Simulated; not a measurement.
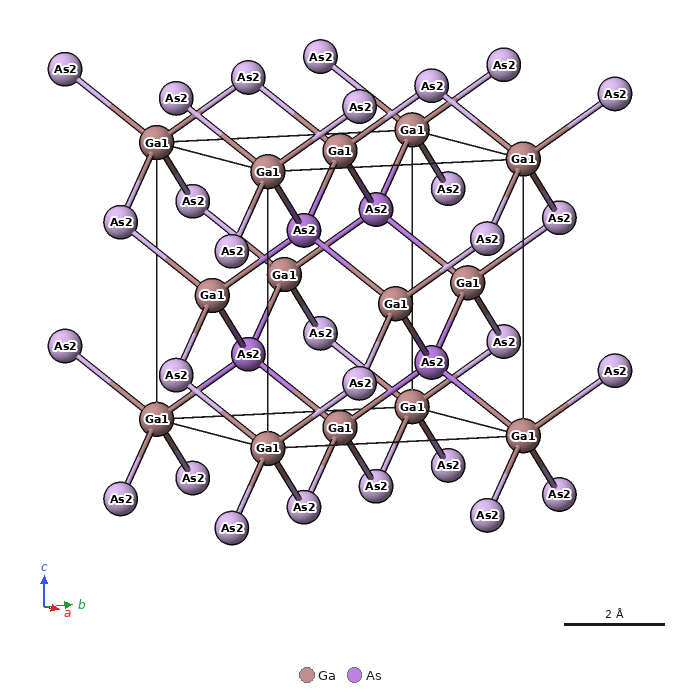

The structure as given in the input (ball-and-stick view of the cell 4 times as large as that of the calculation, set on its symmetry axes, seen slightly off an axis; neighbours outside the cell are drawn fainter; atoms are numbered from 1 in the order of the input). Near neighbours in the crystal (not all of them lie inside the picture): Ga has 4 As at 2.43 Å; As has 4 Ga at 2.43 Å.

**Geometry relaxation of GaAs**

- system: GaAs (F-43m, 2 atoms in the cell)
- method: DFT, LDA, plane waves, PAW, no spin polarisation

The structure derives from a Materials Project entry. Figures and captions count atoms from 1; the log counts them from 0 in places.

## Input
```yaml
crystal:
  lattice:
    - [0.0, 2.8016907857, 2.8016907857]
    - [2.8016907857, 0.0, 2.8016907857]
    - [2.8016907857, 2.8016907857, 0.0]
  atoms:
    - { symbol: Ga, position: [0.0, 0.0, 0.0] }
    - { symbol: As, position: [0.75, 0.75, 0.75] }
basis:
  ecutwfc: 420
kpoints:
  mp_grid: { grid: [12, 12, 12] }
hamiltonian:
  xc: lda
scf:
  occupations: { method: gaussian, width: 0.02 }
output:
  forces: true
  stress: true
  eigenvalues: true
relax:
  adjacent_minimum: "off"
  f_tol: 0.005
  max_steps: 80
  cell: { stress_tol: 0.05 }
```

Machine: 4 threads of Arm Neoverse V2, 112 GiB of memory available, shared host.

Launch command:
```bash
dft run input.yaml --threads 4 --pin off --max-ram 8192MiB --backend cpu --events-out ev --progress --plain --runs-dir out
```

## The program's output
```
Engine: dft, aarch64-unknown-linux-gnu
Pseudopotentials: kind: paw
Pseudopotential: Ga, paw, valence charge 13, recommended cutoff 420 eV (normal), Ga.paw
Pseudopotential: As, paw, valence charge 15, recommended cutoff 420 eV (normal), As.paw
Functional definition: SPW92
  exchange = slater_x
  correlation = pw_c
Crystal: 2 atoms, lattice volume = 43.984 Å³
Basis set: ecut = 420 eV, 869 PW (Γ)
Bands: 18, of which v1, the nominal top of the filled ones, is band 14 counted from 1 (13 counted from 0)
Symmetry: 24 space group operations
Space group: F-43m (ITA 216), of the structure as read, at distance tolerance 3.5e-5 Å
k-points: 72 of 1728 (time reversal used)
Non-local potential: Ga, projectors of the file, l = 0: 2, l = 1: 2, l = 2: 3, l = 3: 1
Non-local potential: As, projectors of the file, l = 0: 2, l = 1: 2, l = 2: 3, l = 3: 1
PAW form: soft (Blöchl's): semilocal exchange-correlation on the pseudo side does not see the compensation charge
PAW frozen core: Ga, regenerated for the run's functional, and the local potential with it (the file was generated under x = pbe(κ = 0.804, μ = 0.2195149727645171), c = pbe(β = 0.06672455060314922))
PAW frozen core: As, regenerated for the run's functional, and the local potential with it (the file was generated under x = pbe(κ = 0.804, μ = 0.2195149727645171), c = pbe(β = 0.06672455060314922))
PAW one-centre angular grid: Ga, 590 points (default); XC on 64 Gauss nodes
PAW one-centre angular grid: As, 590 points (default); XC on 64 Gauss nodes
Initial density: superposition of atomic densities (neutral atoms: chi_scale 0, normalization atom), corrected by the library's trained network
Initial wavefunctions: pseudopotential atomic-orbital guess
Functional: x = slater, c = lda
SCF iter   1: F=—  HF=-8481.300563 eV  |F-HF|=—  |Δ(HF+E_count)|=         —  Δρ=5.23e-3  dr2=7.73e-3  ethr=1.77e-3  ⟨swp⟩=6.0  Hψ=6131  notcnv=0
preconditioner: auto → none  [insulator: Δε(μ)=0.459 eV  Ē_g=15.596 eV  σ=0.020 eV  W_gap=1.00  n_scr=14 (ndim 8)  ℏωp=23.8 eV  f_vac=0.078  D(μ)=0.00/eV (n_scr^D=0)  ε∞_Penn≈3.3]
SCF iter   2: F=—  HF=-8481.297703 eV  |F-HF|=—  |Δ(HF+E_count)|=   2.86e-3  Δρ=2.55e-3  dr2=1.06e-3  ethr=2.76e-5  ⟨swp⟩=2.5  Hψ=2751  notcnv=0
SCF iter   3: F=—  HF=-8481.297638 eV  |F-HF|=—  |Δ(HF+E_count)|=   6.51e-5  Δρ=6.99e-4  dr2=1.81e-4  ethr=3.78e-6  ⟨swp⟩=2.0  Hψ=2222  notcnv=0
SCF iter   4: F=—  HF=-8481.297565 eV  |F-HF|=—  |Δ(HF+E_count)|=   7.27e-5  Δρ=2.64e-4  dr2=1.35e-5  ethr=6.47e-7  ⟨swp⟩=2.0  Hψ=1956  notcnv=0
SCF iter   5: F=—  HF=-8481.297563 eV  |F-HF|=—  |Δ(HF+E_count)|=   2.15e-6  Δρ=1.51e-5  dr2=1.00e-7  ethr=4.84e-8  ⟨swp⟩=2.1  Hψ=1740  notcnv=0
SCF iter   6: F=-8481.297563 eV  HF=-8481.297563 eV  |F-HF|=4.29e-9  |Δ(HF+E_count)|=  1.67e-10  Δρ=4.54e-6  dr2=4.64e-9  ethr=3.57e-10  ⟨swp⟩=4.9  Hψ=5559  notcnv=0
SCF 1 converged in 6 iterations: F = -8481.297563 eV  dr2 = 4.64e-9
  greatest PAW one-centre occupation: 0.999 electrons in one spin orbital (limit 2), on the As atom at site 1 (counted from 0), in its partial waves of l = 2
relax step   1: F+E_penalty+E_count = -8481.29756326 eV  Δ(F+E_penalty+E_count) = +0.000e0 eV  max|allowed force component| = 1.203e-16 eV/Å  Δτ_max = 0.0000 Å  P = -0.006 GPa  Ω = 43.984 Å³  (6 SCF iters, dr2 threshold 1.00e-7 eV, accepted)
Initial density: handed on by an earlier stage of this run
Initial wavefunctions: pseudopotential atomic-orbital guess (no wavefunctions were taken with the density)
iter 1 solved again at ethr=3.11e-7 eV; its pass at ethr=3.10e-3 eV (dr2=8.70e-5 eV) is discarded
SCF iter   1: F=—  HF=-8481.297568 eV  |F-HF|=—  |Δ(HF+E_count)|=         —  Δρ=4.81e-6  dr2=5.17e-9  ethr=3.11e-7  ⟨swp⟩=2.9  Hψ=9139  notcnv=0
eigensolver tolerance schedule: the retry pair's looser diagonalisation over-reported the residual by 16825.60 of it (diagonalisation noise at an unbounded share of the residual, at the tolerance the schedule requests for it); recorded, not acted on — ethr = c·dr2/N_el stays at c = 1.0e-1
preconditioner: auto → none  [insulator: Δε(μ)=0.486 eV  Ē_g=15.593 eV  σ=0.020 eV  W_gap=1.00  n_scr=14 (ndim 8)  ℏωp=23.8 eV  f_vac=0.068  D(μ)=0.00/eV (n_scr^D=0)  ε∞_Penn≈3.3]
SCF iter   2: F=—  HF=-8481.297563 eV  |F-HF|=—  |Δ(HF+E_count)|=   4.57e-6  Δρ=2.01e-6  dr2=1.11e-9  ethr=1.85e-11  ⟨swp⟩=3.1  Hψ=2716  notcnv=0
SCF iter   3: F=—  HF=-8481.297563 eV  |F-HF|=—  |Δ(HF+E_count)|=  3.53e-10  Δρ=1.00e-6  dr2=2.41e-10  ethr=3.95e-12  ⟨swp⟩=3.0  Hψ=2297  notcnv=0
SCF iter   4: F=—  HF=-8481.297563 eV  |F-HF|=—  |Δ(HF+E_count)|=  1.27e-11  Δρ=3.53e-7  dr2=3.57e-11  ethr=1.00e-12  ⟨swp⟩=1.8  Hψ=1398  notcnv=0
SCF iter   5: F=-8481.297563 eV  HF=-8481.297563 eV  |F-HF|=3.64e-12  |Δ(HF+E_count)|=  5.46e-12  Δρ=8.87e-8  dr2=2.28e-12  ethr=1.00e-12  ⟨swp⟩=5.0  Hψ=5555  notcnv=0
SCF 2 converged in 5 iterations: F = -8481.297563 eV  dr2 = 2.28e-12
relax step   2: F+E_penalty+E_count = -8481.29756326 eV  Δ(F+E_penalty+E_count) = -2.925e-9 eV  max|allowed force component| = 9.252e-17 eV/Å  Δτ_max = 0.0000 Å  P = -0.006 GPa  Ω = 43.984 Å³  stress off target by 5.67e-3 GPa  SCF on the basis re-selected at this cell (its energy is not comparable with the rows above)  (5 SCF iters)
```

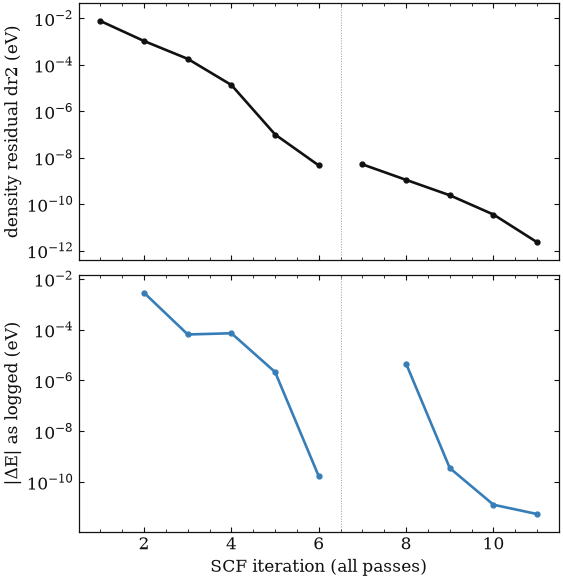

Convergence of the self-consistent field: density residual dr2 and size of the energy change against the SCF iteration. The dotted lines part the SCF passes of the relaxation: geometry steps, rejected trials and re-solves on a re-selected basis. The passes take 6 and 5 iterations.

```
basis re-selected at this cell: Δ(F+E_penalty+E_count) = -2.925e-9 eV, ΔP = +0.000 GPa vs the last step (what re-selecting the basis moved, of the pressure what is left beyond the Pulay correction that the steps carried, after the strain that the cell walked since its last selection, with what the two solves' SCF thresholds leave and, on support functions, any second-order correction that the steps lacked; it is no measure of the basis error at this ecutwfc). This SCF's stress stands 5.67e-3 GPa from its target on what of the cell is left free (relax.cell.stress_tol is 5.00e-2 GPa) and its largest allowed force component is 9.25e-17 eV/Å (relax.f_tol is 5.00e-3 eV/Å): within both
SCF converged after 5 iterations
Free energy (F): -8481.297563 eV
Harris-Foulkes:  -8481.297563 eV  (|F-HF|=3.64e-12)
Internal energy: -8481.297563 eV  (E = F + TS)
E sigma→0 (E₀):  -8481.297563 eV
Fermi energy:    8.481511 eV
--- Per-component energies (eV) ---
  E_band       = -315.035856
  E_kinetic    = 220.937655
  E_local      = -3887.743031  (includes V_loc(G=0)·N_el)
  E_nonlocal   = -238.592256
  E_hartree    = 1958.217676
  E_xc         = -148.328579
  E_vxc        = -138.914590  (∫ρ·V_xc dr)
  E_paw        = -3666.630240  (= ΣΔE_a)
  E_vpaw       = -187.158985  (= ΣTr[D̂ρ^β])
  E_aug_tail   = -0.000107  (compensation charges beyond the density's cutoff)
  E_ewald      = -2722.962392
  E_core_change = 3.803710  (= ΣΔE_core)
  E_smearing   = -0.000000  (= −TS)
  E_closure    = -0.000000  (closes the sum)
  Σ components = -8481.297563   (vs F -8481.297563, Δ=0.00e0)
--- Forces (eV/Å), atoms counted from 1 ---
  atom   1  Ga    -0.00000000     0.00000000     0.00000000
  atom   2  As     0.00000000     0.00000000    -0.00000000
  max |Σ_I F_I| component: 1.48e-16 eV/Å
--- Stress (GPa, compression-positive) ---
       -0.005674      -0.000000      -0.000000
        0.000000      -0.005674       0.000000
       -0.000000       0.000000      -0.005674
  P = ⅓ Tr σ = -0.0057 GPa (-0.057 kbar)
--- Band table (eV; the first three rows and the last of 72) ---
  k-point 0: bands = ["-27.0886", "-27.0886", "-27.0886", "-27.0775", "-27.0775", "-6.7099", "-6.7099", "-6.7099", "-6.6250", "-6.6250", "-4.7399", "8.2379", "8.2379", "8.2379", "8.7242", "11.9334", "11.9334", "11.9334"]
  k-point 1: bands = ["-27.0886", "-27.0885", "-27.0885", "-27.0775", "-27.0775", "-6.7170", "-6.7081", "-6.7081", "-6.6252", "-6.6252", "-4.6549", "6.9846", "8.1187", "8.1187", "9.5834", "12.0872", "12.1085", "12.1085"]
  k-point 2: bands = ["-27.0885", "-27.0883", "-27.0883", "-27.0775", "-27.0775", "-6.7353", "-6.7034", "-6.7034", "-6.6253", "-6.6253", "-4.4074", "5.4494", "7.8399", "7.8399", "9.8334", "12.4977", "12.4977", "12.8979"]
  k-point 71: bands = ["-27.0883", "-27.0879", "-27.0866", "-27.0777", "-27.0768", "-6.8182", "-6.6758", "-6.6621", "-6.6368", "-6.6214", "-2.0660", "1.4370", "4.5555", "4.7462", "12.8914", "12.8993", "13.6262", "14.2068"]
--- Relaxed structure (1 steps of the walk, 1 accepted, 1 SCFs on fresh bases) ---
  F+E_penalty+E_count = -8481.29756326 eV   max|allowed force component| = 9.252e-17 eV/Å   (the final SCF, on the basis selected at the relaxed cell)
  cell:  # Å, volume = 43.9836 Å³
    - [0.0, 2.8016907857, 2.8016907857]
    - [2.8016907857, 0.0, 2.8016907857]
    - [2.8016907857, 2.8016907857, 0.0]
  atoms:
    - { symbol: Ga, position: [0.0, 0.0, 0.0] }
    - { symbol: As, position: [0.75, 0.75, 0.75] }
```

## Trajectory as extended XYZ (Å, eV, eV/Å), 2 frames, from step=1 to step=2
```
2
Lattice="0.0000 2.8017 2.8017 2.8017 0.0000 2.8017 2.8017 2.8017 0.0000" Properties=species:S:1:pos:R:3:forces:R:3 step=1 energy=-8481.29756 pressure_GPa=-0.01
Ga    0.0000    0.0000    0.0000    0.0000   0.0000   0.0000
As    4.2025    4.2025    4.2025    0.0000   0.0000   0.0000
2
Lattice="0.0000 2.8017 2.8017 2.8017 0.0000 2.8017 2.8017 2.8017 0.0000" Properties=species:S:1:pos:R:3:forces:R:3 step=2 energy=-8481.29756 pressure_GPa=-0.01
Ga    0.0000    0.0000    0.0000    0.0000   0.0000   0.0000
As    4.2025    4.2025    4.2025    0.0000   0.0000   0.0000
```

## Key numbers

- outcome: converged
- space group (tolerance 0.01 Å): F-43m (216)
- electrons treated: 28
- free energy: −8481.2976 eV
- Fermi energy: 8.482 eV
- gap on the k-point mesh: 0.49 eV
- pressure: −0.01 GPa
- final volume: 43.98 Å³
- largest force (length of the vector) at the end: under 0.001 eV/Å
- final cell: a = 3.962 Å, b = 3.962 Å, c = 3.962 Å, α = 60.00°, β = 60.00°, γ = 60.00°
- wall time: 3.3 s (CPU time 12 s)
- peak memory: 0.4 GiB

## Remarks

These settings are looser than, or depart from, a standard set-up, so the numbers are not reference values for this system.
